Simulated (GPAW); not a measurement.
# BaF2 (Frankdicksonite): convergence and level of theory in optics

Aim: to see which settings the spectrum of BaF2 (Frankdicksonite) depends on, and what each costs.

Method: DFT, PBE, plane-wave PAW (GPAW data sets), scalar-relativistic, RPA, optical limit, in GPAW 26.7.0.

**1. Set-up**

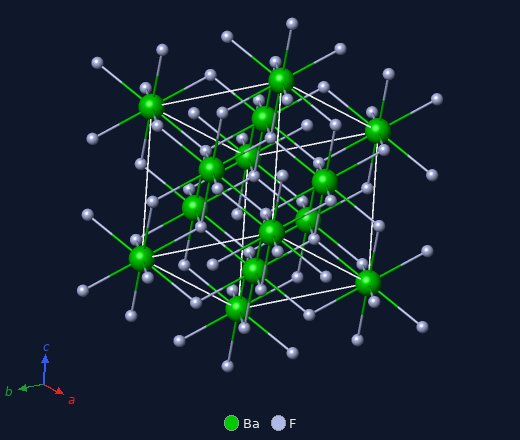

The starting structure, seen from a free direction (barium green, fluorine light blue). This picture shows the conventional cell, with its axes. Some periodic images of atoms are drawn too.

As a file:

```xyz
3
Lattice="0.0000 3.1000 3.1000 3.1000 0.0000 3.1000 3.1000 3.1000 0.0000" Properties=species:S:1:pos:R:3 pbc="T T T"
Ba    0.0000    0.0000    0.0000
F     4.6501    4.6501    4.6501
F     1.5500    1.5500    1.5500
```

**2. Bands for the response**

At the fixed density, many empty bands are solved on the mesh of the response, since the spectrum sums over them.

This step: DFT, PBE, plane-wave PAW (GPAW data sets), scalar-relativistic, bands at fixed density (GPAW 26.7.0).

File nscf.py:

```python
from ase.dft.bandgap import bandgap
from gpaw import GPAW, FermiDirac

calc = GPAW('gs.gpw').fixed_density(kpts={'size': (9, 9, 9), 'gamma': True}, nbands=52, convergence={'bands': 46},
                                    occupations=FermiDirac(0.001), txt='nscf.txt')
print('gap (eV)', bandgap(calc, output=None)[0])
print('direct gap (eV)', bandgap(calc, direct=True, output=None)[0])
print('top band over the Fermi level (eV)', min(calc.get_eigenvalues(kpt=k)[45] for k in range(len(calc.get_ibz_k_points()))) - calc.get_fermi_level())
calc.write('full.gpw', mode='all')
```

Started as:

```console
$ OMP_NUM_THREADS=1 python nscf.py
```

Numbers of over 12 decimals in the logs are rounded to 6 here.

Log:

```text
Diagonalizing LCAO Hamiltonian
Converting LCAO to pw mode
convergence criteria:
- Maximum integral of absolute [eigenst]ate change: 4e-08 eV^2 / valence electron
maximum number of iterations: 150

SCF iterations
|iter     |      energy | eigst |  dens |
|iter:   1||             | +3.71 |       |
|iter:   2||             | +2.44 |       |
|iter:   3||             | +1.50 |       |
[...]
|iter:  16||             | -7.21 |       |
|iter:  17||             | -7.36 |       |
|iter:  18||             | -7.57c|       |
SCF steps: 18
  __  _  _
 | _ |_)|_||  |
 |__||  | ||/\| - 26.7.0

Versions:
  Python: 3.12.14
  ASE:    3.29.0
  Numpy:  2.5.5
  Scipy:  1.18.1
  Libxc:  7.0.0

Input parameters:
  mode=PW(ecut=550.0),
  convergence={'bands': 46},
  gpts=array([24, 24, 24]),
  kpts=MonkhorstPack(size=(9, 9, 9), gamma=True),
  maxiter=150,
  nbands=52,
  occupations=Occupations(name='fermi-dirac', width=0.001, fixmagmom=False),
  parallel={},
  xc=XC(name='PBE')

--- standard output ---
gap (eV) 6.778602
direct gap (eV) 6.865469
top band over the Fermi level (eV) 35.079457
```

Run time: 90 s. Hardware: 1 thread of Arm Neoverse V1, shared host; peak memory 0.22 GiB.

Numbers from this step:

- gap on the k-mesh: 6.779 eV
- direct gap on the mesh: 6.865 eV

**3. Dielectric function, RPA**

Transitions between filled and empty bands, summed over the zone, give the optical response, so mesh, band count and broadening shape it.

The induced potential is part of this response.

This step: DFT, PBE, plane-wave PAW (GPAW data sets), scalar-relativistic, RPA, optical limit (GPAW 26.7.0).

File df.py:

```python
from gpaw.response.df import DielectricFunction

df = DielectricFunction('full.gpw', frequencies={'type': 'nonlinear', 'domega0': 0.03, 'omega2': 8},
                        ecut=70,
                        eta=0.12,
                        nbands=46,
                        txt='df.txt')
for direction in ['x']:
    df.get_dielectric_function(xc='RPA', direction=direction, filename=f'df_{direction}.csv')
```

Started as:

```console
$ OMP_NUM_THREADS=1 python df.py
```

Log:

```text
Using integrator: PointIntegrator
NonLinearFrequencyDescriptor(from 0.000 to 62.602 eV, 493 points)
Nonperiodic BCs:  [False False False]
Using integrator: PointIntegrator
NonLinearFrequencyDescriptor(from 0.000 to 62.602 eV, 493 points)
Nonperiodic BCs:  [False False False]

Calculating chi0 body with:
    Ground state adapter containing:
    Number of spins: 1
    Number of kpoints: 729
    Number of irreducible kpoints: 35
    Number of completely occupied states: 12
    Number of partially occupied states: 12

    Linear response parametrization:
    q_c: [0.0, 0.0, 0.0]
[...]
Calculating chi0 optical extensions with:
    Ground state adapter containing:
    Number of spins: 1
    Number of kpoints: 729
    Number of irreducible kpoints: 35
    Number of completely occupied states: 12
    Number of partially occupied states: 12

    Linear response parametrization:
    Number of frequency points: 493
    Planewave cutoff: 70.0
    Number of bands: 46
    Number of planewaves: 65
    Broadening (eta): 0.12
Integrating chi0 head and wings.

Symmetries of q_c:
    Direct symmetries (Uq -> q): 48
    Indirect symmetries (TUq -> q): 0
In total 48 allowed symmetries.

35 groups of equivalent kpoints. 95.198903% reduction.

Integral kind: spectral function wings
```

Wall time 13 s (1 thread); peak memory 0.32 GiB.

Numbers from this step:

```
electronic dielectric constant ε∞, mean over x, y and z (by symmetry where fewer were run) : 2.251
main peak of Im epsilon, first axis                                                        : 9.796 eV
```

The Im ε, E ∥ x has structure finer than the step of the table below, so its rows give means over 1 eV, whole bins alone (the curve runs from 0 to 14.0 eV). Peaks (eV: height): 9.8: 3.82, 11.9: 2.48.

Values under the direct gap are tails of Lorentzian lines. The Im ε, E ∥ x by photon energy; means over each step:

| photon energy (eV) | Im ε, E ∥ x |
| --- | --- |
| 1 | 0.00204 |
| 2 | 0.00434 |
| 3 | 0.00726 |
| 4 | 0.0115 |
| 5 | 0.0186 |
| 6 | 0.0359 |
| 7 | 0.217 |
| 8 | 0.780 |
| 9 | 1.71 |
| 10 | 3.39 |
| 11 | 2.12 |
| 12 | 1.92 |
| 13 | 0.674 |

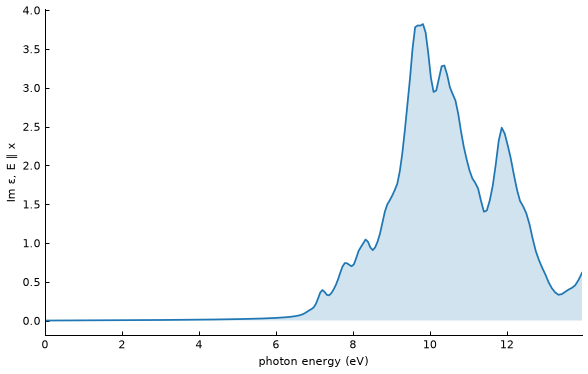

Im ε, E ∥ x against photon energy.

**4. ALDA kernel with scissors of 2 eV**

The adiabatic LDA kernel adds short-range exchange and correlation to the response; in crystals it binds no excitons.

This step: DFT, PBE, plane-wave PAW (GPAW data sets), scalar-relativistic, linear-response TDDFT with the ALDA kernel, optical limit (GPAW 26.7.0).

Changes to df.py since step 3:

```diff
@@ -6,4 +6,5 @@
                         nbands=46,
+                        eshift=2,
                         txt='df.txt')
 for direction in ['x']:
-    df.get_dielectric_function(xc='RPA', direction=direction, filename=f'df_{direction}.csv')
+    df.get_dielectric_function(xc='ALDA', direction=direction, filename=f'df_{direction}.csv')
```

Started as:

```console
$ OMP_NUM_THREADS=1 python df.py
```

Log:

```text
Using integrator: PointIntegrator
NonLinearFrequencyDescriptor(from 0.000 to 62.602 eV, 493 points)
Nonperiodic BCs:  [False False False]
Using integrator: PointIntegrator
NonLinearFrequencyDescriptor(from 0.000 to 62.602 eV, 493 points)
Nonperiodic BCs:  [False False False]

Calculating chi0 body with:
    Ground state adapter containing:
    Number of spins: 1
    Number of kpoints: 729
    Number of irreducible kpoints: 35
    Number of completely occupied states: 12
    Number of partially occupied states: 12

    Linear response parametrization:
    q_c: [0.0, 0.0, 0.0]
[...]
Calculating chi0 optical extensions with:
    Ground state adapter containing:
    Number of spins: 1
    Number of kpoints: 729
    Number of irreducible kpoints: 35
    Number of completely occupied states: 12
    Number of partially occupied states: 12

    Linear response parametrization:
    Number of frequency points: 493
    Planewave cutoff: 70.0
    Number of bands: 46
    Number of planewaves: 65
    Broadening (eta): 0.12
Integrating chi0 head and wings.

Symmetries of q_c:
    Direct symmetries (Uq -> q): 48
    Indirect symmetries (TUq -> q): 0
In total 48 allowed symmetries.

35 groups of equivalent kpoints. 95.198903% reduction.

Integral kind: spectral function wings
```

The job ended after 16 s (1 thread; peak memory 0.96 GiB).

Read-outs, printed or worked out from the files:

```
electronic dielectric constant ε∞, mean over x, y and z (by symmetry where fewer were run) : 2.141
main peak of Im epsilon, first axis                                                        : 11.64 eV
```

The Im ε has structure finer than the step of the table below, so its rows give means over 1 eV, whole bins alone (the curve runs from 0 to 14.0 eV). Peaks (eV: height): base run 9.8: 3.82, 11.9: 2.48; ALDA kernel with scissors of 2 eV 11.6: 4.09, 13.9: 2.53.

The runs together. Im ε against photon energy; means over each step:

| photon energy (eV) | base run | ALDA kernel with scissors of 2 eV |
| --- | --- | --- |
| 1 | 0.00204 | 0.00129 |
| 2 | 0.00434 | 0.00268 |
| 3 | 0.00726 | 0.00431 |
| 4 | 0.0115 | 0.00636 |
| 5 | 0.0186 | 0.00919 |
| 6 | 0.0359 | 0.0135 |
| 7 | 0.217 | 0.0212 |
| 8 | 0.780 | 0.0405 |
| 9 | 1.71 | 0.253 |
| 10 | 3.39 | 0.913 |
| 11 | 2.12 | 1.97 |
| 12 | 1.92 | 3.41 |
| 13 | 0.674 | 1.99 |

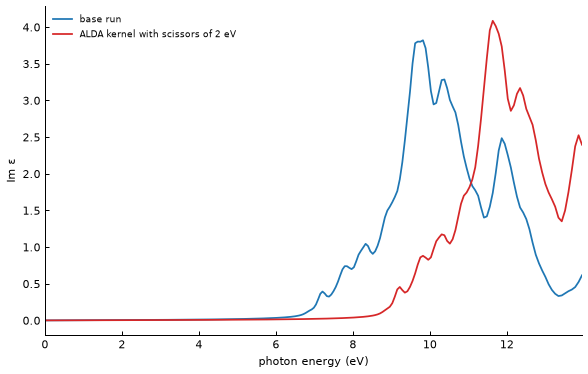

Im ε, plotted against photon energy.

ε∞ goes from 2.25 to 2.14 and the main peak goes from 9.80 to 11.6 eV, at about the same cost with the bands' step included (this step alone took 16 s, against 13 s). Kernel and scissors change together here, so their effects are mixed.

**5. What came out**

```json
{"electronic dielectric constant ε∞, mean over x, y and z (by symmetry where fewer were run) (RPA)": "2.25", "main peak of Im epsilon, first axis": "9.80 eV"}
```

What this shows: ε∞ moves in “ALDA kernel with scissors of 2 eV” (-5 %). On the mesh the gap is 6.78 eV and the least direct gap 6.87 eV, so on this mesh the band edges lie at different points. In the base spectrum excitons and phonon-assisted transitions are missing; PBE gaps are as a rule too small, which pulls the onset down and ε∞ up. Spin-orbit coupling is left out although heavy atoms are present. The sum runs over mesh points, so small or evenly spaced maxima can still be ripples of the mesh. In this version of GPAW the matrix elements of the optical limit are incomplete, which can lower ε − 1 by up to a tenth where first-row anions or d states rule, and shift it by more in d metals.

[Machine, clock and banner lines and Python warnings are left out of the logs.]

[Logs are printed without paths, hosts, clocks, repeated set-up lines and the standing remarks that a program may print on its own settings, such as how far it seeks lower states.]

[Hosts, paths, dates, database ids (printed as entryN), source tags and the programs' standing remarks are cut or masked in the printed files.]
